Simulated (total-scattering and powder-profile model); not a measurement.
# Reading crystallite size from peak widths: K₃SbS₄

K₃SbS₄ in the cubic space group I4̄3m, with a = 7.756 Å (computed by DFT). The lines were simulated for X-rays of 0.8266 Å with everything equal but the crystallites: large ones, ones of 8 nm and 5 nm, and ones with a microstrain of 0.4 %. The left panel shows the shape that the simulation gives one line, without its neighbours; the right one shows the widths of all lines.

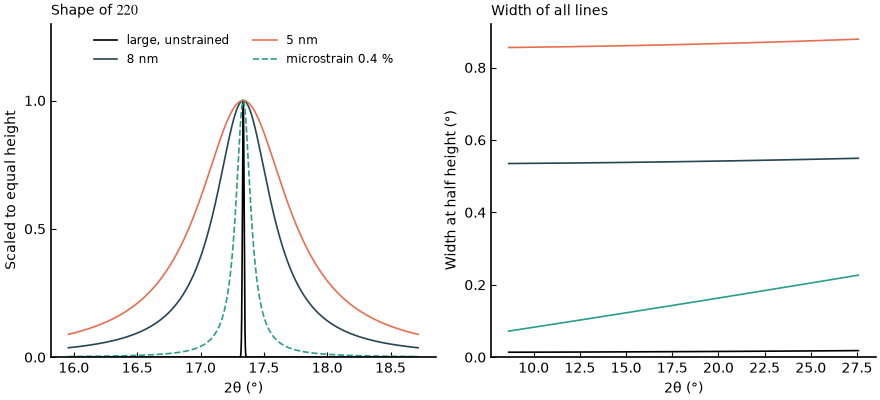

(220) at 17.3° is 0.015° wide for large, unstrained crystallites, which is the instrument's share, and 0.863° for crystallites of 5 nm. Scherrer's formula D = 0.9λ/(β cos θ), with the difference of 0.848° as β, gives 5.1 nm, close to the 5 nm put in. Microstrain, a spread of the lattice constants, broadens lines by 4ε tan θ and so acts most at high angles (0.072° to 0.227° wide over this range at 0.4 %), while the size broadens them by 1/cos θ, nearly evenly at low angles. That difference tells the two apart. The run says nothing on whether this crystal structure is the stable one.
